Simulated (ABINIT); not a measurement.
System: TePb₂S, space group R-3m (No. 166).

Input of the run:
```
# Datasets: one volume each
ndtset 7
getwfk -1
scalecart1 3*0.9795861087
scalecart2 3*0.9864848297
scalecart3 3*0.9932883884
scalecart4 3*1.0000000000
scalecart5 3*1.0066227096
scalecart6 3*1.0131594038
scalecart7 3*1.0196128224

# Pseudopotentials
pp_dirpath "./"
pseudos "Pb.GGA_PBE-JTH.xml, Te.GGA_PBE-JTH.xml, S.GGA_PBE-JTH.xml"

# Structure
acell 3*1.0
rprim
     4.1989262350     2.4242511920    13.7192068304
    -4.1989262350     2.4242511920    13.7192068304
     0.0000000000    -4.8485023841    13.7192068304
ntypat 3
znucl 82 52 16
natom 4
typat 1 1 2 3
xred
     0.2582880000     0.2582880000     0.2582880000
     0.7417120000     0.7417120000     0.7417120000
     0.5000000000     0.5000000000     0.5000000000
     0.0000000000     0.0000000000     0.0000000000

# Plane-wave basis
ecut 598.650497 eV
pawecutdg 44.0
pawxcdev 0

# k points
kptopt 1
ngkpt 7 7 7
nshiftk 1
shiftk 0.0 0.0 0.0

# Exchange and correlation
ixc 11

# Bands and occupations
nband 24
occopt 3
tsmear 0.00183747

# SCF cycle
nstep 100
tolvrs 1.0e-9

# Output
iomode 3
prtwf 1
prtden 0
prteig 0
prtebands 0
enunit 2
```

Command:
```bash
abinit run.abi > log 2>&1
```

Calculation (ABINIT 10.8.3): plane-wave DFT, no spin polarisation; energies at scaled volumes of the given cell, shape and fractions fixed, counted from the fit's minimum, third-order Birch-Murnaghan fit. Level: PBE.

```tsv
setting	value
k mesh	7×7×7
occupations	Fermi–Dirac
smearing width	0.05 eV
potentials	JTH PAW PBE v2.0
wave cutoff	598.7 eV
program settings	ecut fine grid 1197.3 eV
```

Predict the energy and pressure against volume. The volume takes the values 29.18, 29.80, 30.42, 31.04, 31.66, 32.28, 32.90 Å³/atom.

A third-order Birch–Murnaghan fit gives V0 = 31.03 Å³/atom, B0 = 44.9 GPa and B′ = 4.5. The energy is 17.29 meV/atom at volume 29.18 Å³/atom and 14.26 meV/atom at 32.90 Å³/atom; the lowest computed point is at volume 31.04 Å³/atom (0.00 meV/atom), in a single well. The pressure falls from 3.16 GPa at volume 29.18 Å³/atom to −2.31 GPa at 32.90 Å³/atom, and changes sign near 31.03 Å³/atom.

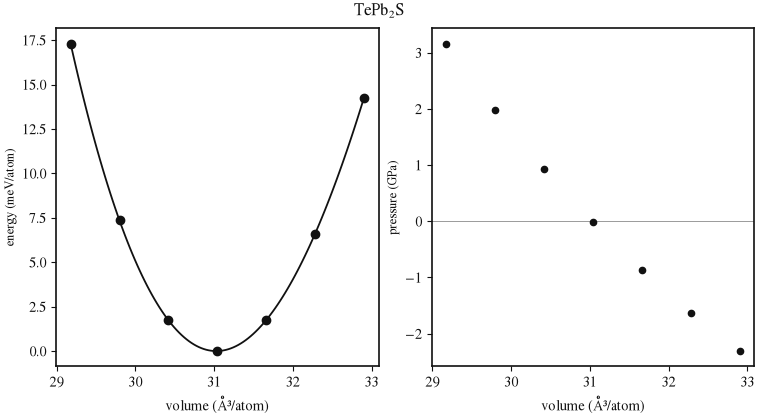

Limits of the calculation: pressures at fixed basis lie under the slope of the energies; spin-orbit coupling left out, heavy elements; shape and atomic fractions are frozen while scaling, which makes layered, chain and framework solids too stiff.

The PBE equation of state behind this (4 atoms in its input) took 40 min of wall time on one thread of Arm Neoverse V2. The host was shared with other jobs, which can slow a run.
